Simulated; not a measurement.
**BN: a test of stability by relaxation**

Aim: for BN, break the symmetry and see whether a relaxation comes back and disturb the structure and relax it again.

Method: DFT PBEsol, scalar-relativistic, plane waves, PAW.

2 further runs of the same task are left out: 1 that didn't finish, 1 set aside as unsound or not needed.

## (1) The structure to begin with

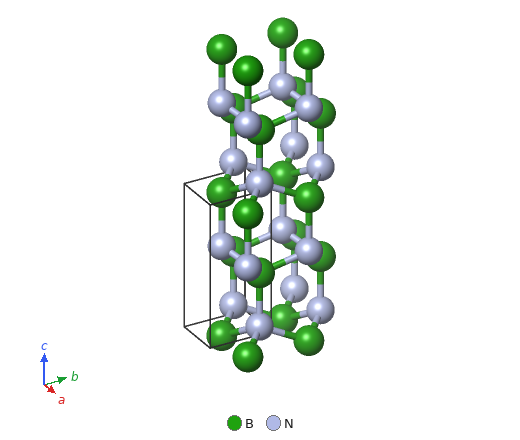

The starting structure, seen slightly off an axis (boron green, nitrogen light blue). 2×2×2 cells are drawn. Atoms on the faces are drawn again on the opposite ones.

As a file:

```xyz
4
Lattice="2.5410 0.0000 0.0000 -1.2705 2.2006 0.0000 0.0000 0.0000 4.2033" Properties=species:S:1:pos:R:3 pbc="T T T"
B     1.2705    0.7335    4.2022
B     0.0000    1.4671    2.1005
N     1.2705    0.7335    2.6282
N     0.0000    1.4671    0.5265
```

It goes back to an entry of the Materials Project, which need not be the stable form.

This cell was relaxed beforehand with the same method: volume 5.88 Å³/atom, gap on the mesh 4.96 eV.

## (2) The reference cell

Reference values: F = -1067.6053 eV; pressure 0.00 GPa; largest force 0.000 eV/Å; gap on the mesh 4.96 eV. It was computed beforehand with the settings of the runs below.

## (3) The disturbance

All B atoms moved 0.1 Å in one direction. Displacements in the unstrained cell, with the mean shift removed:

```tsv
atom	ux (Å)	uy (Å)	uz (Å)
B1	-0.025	0.031	0.031
B2	-0.025	0.031	0.031
N3	0.025	-0.031	-0.031
N4	0.025	-0.031	-0.031
```

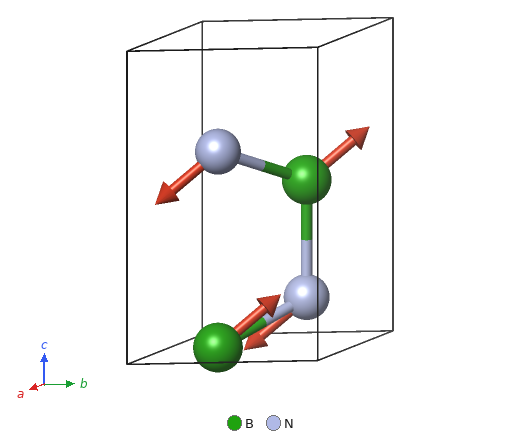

The displacements as arrows, enlarged. Each atom of the cell is drawn once.

## (4) The disturbed cell, one point

The input, input.yaml:

```yaml
crystal:
  lattice:
    - [2.5410113138, 0.0, 0.0]
    - [-1.2705056569, 2.2005803491, 0.0]
    - [0.0, 0.0, 4.2032955032]
  atoms:
    - { symbol: B, position: [0.6638250866, 0.3472507005, 1.0070344723] }
    - { symbol: B, position: [0.3304917533, 0.6805840338, 0.5070344723] }
    - { symbol: "N", position: [0.6695082467, 0.3194159662, 0.6179655277] }
    - { symbol: "N", position: [0.3361749134, 0.6527492995, 0.1179655277] }
basis:
  ecutwfc: 420
kpoints:
  mp_grid: { grid: [12, 12, 6] }
hamiltonian:
  xc: pbesol
scf:
  occupations: { method: gaussian, width: 0.05 }
output:
  forces: true
  stress: true
  eigenvalues: true
```

The run is started by

```
$ dft run input.yaml --threads 1 --pin off --max-ram 2560MiB --backend cpu --events-out ev --progress --plain --runs-dir out
```

The program printed (excerpt; [...] marks lines left out):

```text
Warning: RAYON_NUM_THREADS=1 ignored (pool sized by the plan → 1); use --threads N
[...]
Pseudopotentials: kind: paw
Pseudopotential: B, paw, valence charge 3, recommended cutoff 420 eV (normal), B.paw
Pseudopotential: N, paw, valence charge 5, recommended cutoff 420 eV (normal), N.paw
Functional definition: PBEsol
[...]
Crystal: 4 atoms, lattice volume = 23.504 Å³
Basis set: ecut = 420 eV, 465 PW (Γ), exchange–correlation on 36×36×60 points (8 copies of the dense FFT grid, shifted against one another)
Bands: 12, of which v1, the nominal top of the filled ones, is band 8 counted from 1 (7 counted from 0)
Symmetry: 1 space group operations
Space group: P1 (ITA 1), of the structure as read, at distance tolerance 2.9e-5 Å
[...]
SCF converged after 6 iterations
Free energy (F): -1067.347556 eV
[...]
E sigma→0 (E₀):  -1067.347556 eV
Fermi energy:    14.387124 eV
[...]
--- Forces (eV/Å), atoms counted from 1 ---
  atom   1  B      1.66388998    -1.68571231    -1.41112211
  atom   2  B      1.16223301    -1.78956004    -1.39683262
  atom   3  N     -1.14673597     1.79281492     1.39673442
  atom   4  N     -1.67938692     1.68245286     1.41122930
[...]
--- Stress (GPa, compression-positive) ---
        4.294628      -1.254806      -2.259593
       -1.254815       4.785317       2.777757
       -2.259592       2.777760       2.429289
  P = ⅓ Tr σ = 3.8364 GPa (38.364 kbar)
--- Band table (eV; the first three rows and the last of 436) ---
  k-point 0: bands = ["-9.1314", "-4.8959", "0.4570", "8.8690", "8.9024", "11.0721", "11.2413", "11.8504", "19.3877", "19.6550", "19.6997", "20.6727"]
[...]
```

Wall time 7.8 s (1 thread of Intel Xeon Platinum 8375C at 2.90GHz (Ice Lake), shared host); peak memory 0.47 GiB.

## (5) Relaxing from there

input.yaml, as its differences from that of step 4:

```diff
@@ -22 +22,6 @@
   eigenvalues: true
+relax:
+  adjacent_minimum: "off"
+  f_tol: 0.01
+  max_steps: 80
+  cell: { stress_tol: 0.1 }
```

The run is started by

```
$ dft run input.yaml --threads 1 --pin off --max-ram 2560MiB --backend cpu --events-out ev --progress --plain --runs-dir out
```

The program printed:

```text
Warning: RAYON_NUM_THREADS=1 ignored (pool sized by the plan → 1); use --threads N
Engine: dft, x86_64-unknown-linux-gnu
[... 4 set-up lines as earlier in the session ...]
  exchange = pbesol_x
  correlation = pbesol_c
Crystal: 4 atoms, lattice volume = 23.504 Å³
Basis set: ecut = 420 eV, 465 PW (Γ), exchange–correlation on 36×36×60 points (8 copies of the dense FFT grid, shifted against one another)
Bands: 12, of which v1, the nominal top of the filled ones, is band 8 counted from 1 (7 counted from 0)
[... 2 set-up lines as earlier in the session ...]
k-points: 436 of 864 (time reversal used)
Non-local potential: B, projectors of the file, l = 0: 2, l = 1: 2, l = 2: 1
Non-local potential: N, projectors of the file, l = 0: 2, l = 1: 2, l = 2: 1
PAW form: soft (Blöchl's): semilocal exchange-correlation on the pseudo side does not see the compensation charge
PAW frozen core: B, regenerated for the run's functional, and the local potential with it (the file was generated under x = pbe(κ = 0.804, μ = 0.2195149727645171), c = pbe(β = 0.06672455060314922))
PAW frozen core: N, regenerated for the run's functional, and the local potential with it (the file was generated under x = pbe(κ = 0.804, μ = 0.2195149727645171), c = pbe(β = 0.06672455060314922))
PAW one-centre angular grid: B, 110 points (default); XC on 64 Gauss nodes
PAW one-centre angular grid: N, 110 points (default); XC on 64 Gauss nodes
Initial density: superposition of atomic densities (neutral atoms: chi_scale 0, normalization atom), corrected by the library's trained network
Initial wavefunctions: pseudopotential atomic-orbital guess
Functional: x = pbesol(κ = 0.804, μ = 0.12345679012345678), c = pbesol(β = 0.046)
SCF iter   1: F=—  HF=-1067.354929 eV  |F-HF|=—  |Δ(HF+E_count)|=         —  Δρ=1.13e-2  dr2=2.26e-2  ethr=1.77e-3  ⟨swp⟩=5.6  Hψ=28081  notcnv=0
preconditioner: auto → none  [insulator: Δε(μ)=4.955 eV  Ē_g=17.409 eV  σ=0.050 eV  W_gap=1.00  n_scr=2 (ndim 8)  ℏωp=30.6 eV  f_vac=0.000  D(μ)=0.00/eV (n_scr^D=0)  ε∞_Penn≈4.1]
SCF iter   2: F=—  HF=-1067.348047 eV  |F-HF|=—  |Δ(HF+E_count)|=   6.88e-3  Δρ=3.12e-3  dr2=1.64e-3  ethr=1.41e-4  ⟨swp⟩=2.9  Hψ=13575  notcnv=0
SCF iter   3: F=—  HF=-1067.347590 eV  |F-HF|=—  |Δ(HF+E_count)|=   4.57e-4  Δρ=1.03e-3  dr2=1.46e-4  ethr=1.02e-5  ⟨swp⟩=2.3  Hψ=8468  notcnv=0
SCF iter   4: F=—  HF=-1067.347575 eV  |F-HF|=—  |Δ(HF+E_count)|=   1.52e-5  Δρ=1.40e-4  dr2=1.43e-6  ethr=9.10e-7  ⟨swp⟩=2.3  Hψ=8833  notcnv=0
SCF iter   5: F=—  HF=-1067.347556 eV  |F-HF|=—  |Δ(HF+E_count)|=   1.90e-5  Δρ=1.97e-5  dr2=7.69e-8  ethr=8.91e-9  ⟨swp⟩=2.4  Hψ=8904  notcnv=0
SCF iter   6: F=-1067.347556 eV  HF=-1067.347556 eV  |F-HF|=9.73e-9  |Δ(HF+E_count)|=   9.33e-9  Δρ=7.42e-6  dr2=1.25e-8  ethr=4.80e-10  ⟨swp⟩=2.7  Hψ=19094  notcnv=0
SCF 1 converged in 6 iterations: F = -1067.347556 eV  dr2 = 1.25e-8
relax step   1: F+E_penalty+E_count = -1067.34755601 eV  Δ(F+E_penalty+E_count) = +0.000e0 eV  max|allowed force component| = 1.793e0 eV/Å  Δτ_max = 0.0000 Å  P = +3.836 GPa  Ω = 23.504 Å³  (6 SCF iters, dr2 threshold 1.00e-7 eV, accepted)
Crystal: 4 atoms, lattice volume = 23.608 Å³
Basis set: ecut = 420 eV, 471 PW (Γ), exchange–correlation on 36×36×60 points (8 copies of the dense FFT grid, shifted against one another)
Initial density: handed on by an earlier stage of this run
Initial wavefunctions: those handed on with the density
iter 1 solved again at ethr=5.05e-5 eV; its pass at ethr=3.10e-3 eV (dr2=8.07e-3 eV) is discarded
SCF iter   1: F=—  HF=-1067.499883 eV  |F-HF|=—  |Δ(HF+E_count)|=         —  Δρ=7.77e-3  dr2=7.95e-3  ethr=5.05e-5  ⟨swp⟩=1.0  Hψ=41817  notcnv=0
preconditioner: auto → none  [insulator: Δε(μ)=5.144 eV  Ē_g=17.474 eV  σ=0.050 eV  W_gap=1.00  n_scr=2 (ndim 8)  ℏωp=30.6 eV  f_vac=0.000  D(μ)=0.00/eV (n_scr^D=0)  ε∞_Penn≈4.1]
SCF iter   2: F=—  HF=-1067.497343 eV  |F-HF|=—  |Δ(HF+E_count)|=   2.54e-3  Δρ=3.05e-3  dr2=8.94e-4  ethr=4.97e-5  ⟨swp⟩=2.3  Hψ=8790  notcnv=0
SCF iter   3: F=—  HF=-1067.497200 eV  |F-HF|=—  |Δ(HF+E_count)|=   1.43e-4  Δρ=1.01e-3  dr2=1.25e-4  ethr=5.59e-6  ⟨swp⟩=2.4  Hψ=8461  notcnv=0
SCF iter   4: F=—  HF=-1067.497171 eV  |F-HF|=—  |Δ(HF+E_count)|=   2.91e-5  Δρ=2.89e-4  dr2=5.13e-6  ethr=7.79e-7  ⟨swp⟩=2.1  Hψ=8194  notcnv=0
SCF iter   5: F=-1067.497173 eV  HF=-1067.497172 eV  |F-HF|=1.39e-8  |Δ(HF+E_count)|=   1.14e-6  Δρ=2.23e-5  dr2=3.65e-8  ethr=2.50e-9  ⟨swp⟩=2.6  Hψ=20201  notcnv=0
SCF 2 converged in 5 iterations: F = -1067.497173 eV  dr2 = 3.65e-8
relax step   2: F+E_penalty+E_count = -1067.49717251 eV  Δ(F+E_penalty+E_count) = -1.496e-1 eV  max|allowed force component| = 1.018e0 eV/Å  Δτ_max = 0.0236 Å  P = +0.327 GPa  Ω = 23.608 Å³  energy of the carried Pulay correction = -7.075e-4 eV  (5 SCF iters, dr2 threshold 4.00e-7 eV, accepted)
Crystal: 4 atoms, lattice volume = 23.514 Å³
iter 1 solved again at ethr=1.60e-4 eV; its pass at ethr=3.10e-3 eV (dr2=2.56e-2 eV) is discarded
SCF iter   1: F=—  HF=-1067.615201 eV  |F-HF|=—  |Δ(HF+E_count)|=         —  Δρ=1.33e-2  dr2=2.56e-2  ethr=1.60e-4  ⟨swp⟩=1.0  Hψ=43456  notcnv=0
preconditioner: auto → none  [insulator: Δε(μ)=4.936 eV  Ē_g=17.611 eV  σ=0.050 eV  W_gap=1.00  n_scr=2 (ndim 8)  ℏωp=30.6 eV  f_vac=0.000  D(μ)=0.00/eV (n_scr^D=0)  ε∞_Penn≈4.0]
SCF iter   2: F=—  HF=-1067.606034 eV  |F-HF|=—  |Δ(HF+E_count)|=   9.17e-3  Δρ=5.21e-3  dr2=3.21e-3  ethr=1.60e-4  ⟨swp⟩=3.0  Hψ=10143  notcnv=0
SCF iter   3: F=—  HF=-1067.605155 eV  |F-HF|=—  |Δ(HF+E_count)|=   8.80e-4  Δρ=6.61e-4  dr2=2.99e-5  ethr=2.00e-5  ⟨swp⟩=2.1  Hψ=8708  notcnv=0
SCF iter   4: F=—  HF=-1067.605167 eV  |F-HF|=—  |Δ(HF+E_count)|=   1.27e-5  Δρ=8.67e-5  dr2=1.14e-6  ethr=1.87e-7  ⟨swp⟩=2.0  Hψ=8413  notcnv=0
SCF iter   5: F=—  HF=-1067.605167 eV  |F-HF|=—  |Δ(HF+E_count)|=   7.82e-8  Δρ=4.65e-5  dr2=4.04e-7  ethr=2.50e-9  ⟨swp⟩=5.2  Hψ=25169  notcnv=0
SCF iter   6: F=-1067.605167 eV  HF=-1067.605167 eV  |F-HF|=4.91e-8  |Δ(HF+E_count)|=   1.02e-7  Δρ=1.87e-5  dr2=6.30e-8  ethr=2.50e-9  ⟨swp⟩=4.0  Hψ=15789  notcnv=0
SCF 3 converged in 6 iterations: F = -1067.605167 eV  dr2 = 6.30e-8
relax step   3: F+E_penalty+E_count = -1067.60516713 eV  Δ(F+E_penalty+E_count) = -1.080e-1 eV  max|allowed force component| = 2.509e-2 eV/Å  Δτ_max = 0.0270 Å  P = -0.167 GPa  Ω = 23.514 Å³  energy of the carried Pulay correction = -6.789e-5 eV  (6 SCF iters, dr2 threshold 4.00e-7 eV, accepted)
Crystal: 4 atoms, lattice volume = 23.505 Å³
iter 1 solved again at ethr=7.82e-8 eV; its pass at ethr=3.10e-3 eV (dr2=1.25e-5 eV) is discarded
SCF iter   1: F=—  HF=-1067.605272 eV  |F-HF|=—  |Δ(HF+E_count)|=         —  Δρ=3.01e-4  dr2=1.34e-5  ethr=7.82e-8  ⟨swp⟩=2.6  Hψ=36060  notcnv=0
preconditioner: auto → none  [insulator: Δε(μ)=4.964 eV  Ē_g=17.618 eV  σ=0.050 eV  W_gap=1.00  n_scr=2 (ndim 8)  ℏωp=30.6 eV  f_vac=0.000  D(μ)=0.00/eV (n_scr^D=0)  ε∞_Penn≈4.0]
SCF iter   2: F=—  HF=-1067.605272 eV  |F-HF|=—  |Δ(HF+E_count)|=   5.89e-8  Δρ=1.19e-4  dr2=1.70e-6  ethr=7.82e-8  ⟨swp⟩=2.4  Hψ=8802  notcnv=0
SCF iter   3: F=-1067.605271 eV  HF=-1067.605271 eV  |F-HF|=1.62e-7  |Δ(HF+E_count)|=   3.71e-7  Δρ=3.90e-5  dr2=2.41e-7  ethr=2.50e-9  ⟨swp⟩=5.1  Hψ=25229  notcnv=0
SCF 4 converged in 3 iterations: F = -1067.605271 eV  dr2 = 2.41e-7
relax step   4: F+E_penalty+E_count = -1067.60527119 eV  Δ(F+E_penalty+E_count) = -1.041e-4 eV  max|allowed force component| = 2.916e-4 eV/Å  Δτ_max = 0.0006 Å  P = -0.038 GPa  Ω = 23.505 Å³  energy of the carried Pulay correction = -1.194e-5 eV  (3 SCF iters, dr2 threshold 4.00e-7 eV, accepted)
Initial wavefunctions: pseudopotential atomic-orbital guess (no wavefunctions were taken with the density)
iter 1 solved again at ethr=3.41e-8 eV; its pass at ethr=3.10e-3 eV (dr2=5.45e-6 eV) is discarded
SCF iter   1: F=—  HF=-1067.605282 eV  |F-HF|=—  |Δ(HF+E_count)|=         —  Δρ=3.89e-5  dr2=2.42e-7  ethr=3.41e-8  ⟨swp⟩=3.0  Hψ=43756  notcnv=0
preconditioner: auto → none  [insulator: Δε(μ)=4.965 eV  Ē_g=17.618 eV  σ=0.050 eV  W_gap=1.00  n_scr=2 (ndim 8)  ℏωp=30.6 eV  f_vac=0.000  D(μ)=0.00/eV (n_scr^D=0)  ε∞_Penn≈4.0]
SCF iter   2: F=—  HF=-1067.605287 eV  |F-HF|=—  |Δ(HF+E_count)|=   4.71e-6  Δρ=1.45e-5  dr2=2.53e-8  ethr=1.51e-9  ⟨swp⟩=2.0  Hψ=8602  notcnv=0
SCF iter   3: F=—  HF=-1067.605287 eV  |F-HF|=—  |Δ(HF+E_count)|=   3.70e-9  Δρ=6.68e-6  dr2=3.45e-9  ethr=1.58e-10  ⟨swp⟩=2.0  Hψ=7671  notcnv=0
SCF iter   4: F=—  HF=-1067.605287 eV  |F-HF|=—  |Δ(HF+E_count)|=   1.25e-9  Δρ=2.10e-6  dr2=1.06e-9  ethr=2.16e-11  ⟨swp⟩=2.6  Hψ=8037  notcnv=0
SCF iter   5: F=-1067.605287 eV  HF=-1067.605287 eV  |F-HF|=1.82e-12  |Δ(HF+E_count)|=  2.70e-10  Δρ=2.48e-7  dr2=7.22e-12  ethr=1.00e-12  ⟨swp⟩=3.0  Hψ=20860  notcnv=0
SCF 5 converged in 5 iterations: F = -1067.605287 eV  dr2 = 7.22e-12
relax step   5: F+E_penalty+E_count = -1067.60528715 eV  Δ(F+E_penalty+E_count) = -1.596e-5 eV  max|allowed force component| = 2.170e-4 eV/Å  Δτ_max = 0.0000 Å  P = -0.033 GPa  Ω = 23.505 Å³  stress off target by 4.39e-2 GPa  SCF on the basis re-selected at this cell (its energy is not comparable with the rows above)  (5 SCF iters)
basis re-selected at this cell: Δ(F+E_penalty+E_count) = -1.596e-5 eV, ΔP = +0.005 GPa vs the last step (what re-selecting the basis moved, of the pressure what is left beyond the Pulay correction that the steps carried, after the strain that the cell walked since its last selection, with what the two solves' SCF thresholds leave and, on support functions, any second-order correction that the steps lacked; it is no measure of the basis error at this ecutwfc). This SCF's stress stands 4.39e-2 GPa from its target on what of the cell is left free (relax.cell.stress_tol is 1.00e-1 GPa) and its largest allowed force component is 2.17e-4 eV/Å (relax.f_tol is 1.00e-2 eV/Å): within both
SCF converged after 5 iterations
Free energy (F): -1067.605287 eV
Harris-Foulkes:  -1067.605287 eV  (|F-HF|=1.82e-12)
Internal energy: -1067.605287 eV  (E = F + TS)
E sigma→0 (E₀):  -1067.605287 eV
Fermi energy:    13.859840 eV
--- Per-component energies (eV) ---
  E_band       = 52.726573
  E_kinetic    = 370.688629
  E_local      = -349.650342  (includes V_loc(G=0)·N_el)
  E_nonlocal   = 113.547225
  E_hartree    = 97.487833
  E_xc         = -185.552709
  E_vxc        = -231.653675  (∫ρ·V_xc dr)
  E_paw        = -397.147961  (= ΣΔE_a)
  E_vpaw       = -45.181112  (= ΣTr[D̂ρ^β])
  E_aug_tail   = 0.000199  (compensation charges beyond the density's cutoff)
  E_ewald      = -717.063780
  E_core_change = 0.085620  (= ΣΔE_core)
  E_smearing   = -0.000000  (= −TS)
  E_closure    = -0.000000  (closes the sum)
  Σ components = -1067.605287   (vs F -1067.605287, Δ=0.00e0)
--- Forces (eV/Å), atoms counted from 1 ---
  atom   1  B      0.00000752    -0.00000175    -0.00016462
  atom   2  B     -0.00000186    -0.00000527    -0.00020256
  atom   3  N      0.00000261     0.00000542     0.00015106
  atom   4  N     -0.00000831     0.00000164     0.00021731
  max |Σ_I F_I| component: 1.19e-6 eV/Å
--- Stress (GPa, compression-positive) ---
       -0.039980       0.003167       0.000142
        0.003167      -0.041270      -0.000161
        0.000142      -0.000161      -0.018943
  P = ⅓ Tr σ = -0.0334 GPa (-0.334 kbar)
--- Band table (eV; the first three rows and the last of 436) ---
  k-point 0: bands = ["-9.1140", "-4.8844", "0.3154", "9.2309", "9.2310", "11.0971", "11.3773", "11.3774", "19.7165", "19.7166", "19.9516", "20.9102"]
  k-point 1: bands = ["-8.9462", "-5.4710", "1.1984", "9.3494", "9.3495", "10.1922", "11.1988", "11.1989", "19.9162", "19.9163", "20.3127", "20.9019"]
  k-point 2: bands = ["-8.4484", "-6.5881", "3.1835", "8.0886", "9.6876", "9.6877", "10.7444", "10.7444", "20.4714", "20.4715", "20.7266", "20.8824"]
  k-point 435: bands = ["-4.1888", "-4.1888", "1.2399", "1.2400", "7.5623", "7.5623", "7.7637", "7.7637", "17.8443", "17.8443", "21.3537", "21.3537"]
--- Relaxed structure (4 steps of the walk, 4 accepted, 1 SCFs on fresh bases) ---
  F+E_penalty+E_count = -1067.60528715 eV   max|allowed force component| = 2.170e-4 eV/Å   (the final SCF, on the basis selected at the relaxed cell)
  cell:  # Å, volume = 23.5053 Å³
    - [2.541089544284052, -9.95119898764808e-6, -5.597942466544167e-7]
    - [-1.2705533901331476, 2.2006565770205895, 8.319455368029212e-7]
    - [-9.260016383637959e-7, 1.0544593906149219e-6, 4.203345387150847]
  atoms:
    - { symbol: B, position: [0.6666666659892162, 0.3333333930725079, 0.9997341012128826] }
    - { symbol: B, position: [0.33333331407379074, 0.6666666990916493, 0.4997343292120673] }
    - { symbol: N, position: [0.6666658866825023, 0.33333308715738624, 0.6252659474497146] }
    - { symbol: N, position: [0.33333413325449085, 0.6666668206784566, 0.1252656221253356] }
```

Wall time 50 s (1 thread of Intel Xeon Platinum 8375C at 2.90GHz (Ice Lake), shared host); peak memory 0.51 GiB.

Relaxation path:

```
step  energy from step 1 (eV/cell)  largest force component (eV/Å)  pressure (GPa)  volume (Å³)
   1                        0.0000                          1.7928            3.84        23.50
   2                       -0.1496                          1.0176            0.33        23.61
   3                       -0.2576                          0.0251           -0.17        23.51
   4                       -0.2577                          0.0003           -0.04        23.51
   5                       -0.2577                          0.0002           -0.03        23.51
```

Step 1 is the start. Step 5 repeats the geometry before it on a plane-wave basis chosen anew for that cell, so its energy need not be comparable with the rows above.

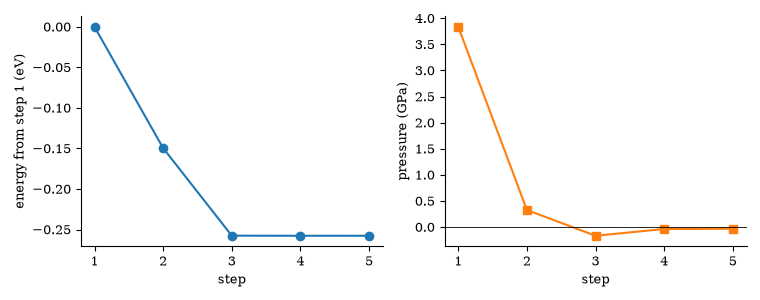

Energy and pressure along the relaxation.

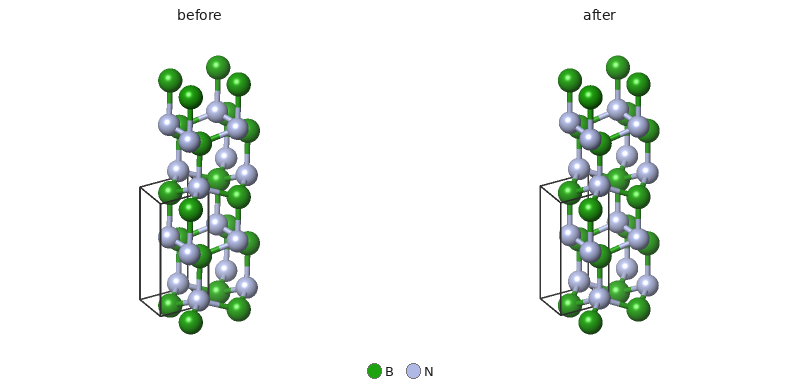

Before and after, at one scale. The change is too small to see at this scale.

|  | before | after | change |
| --- | --- | --- | --- |
| a (Å) | 2.541 | 2.541 | 0.0 % |
| b (Å) | 2.541 | 2.541 | 0.0 % |
| c (Å) | 4.203 | 4.203 | 0.0 % |
| volume (Å³/atom) | 5.88 | 5.88 | 0.0 % |
| shortest distance (Å) | 1.470 | 1.559 | +6.1 % |
| space group (0.01 Å) | P1 | P6_3mc | changed |

(Continued in part 2 of 3.)
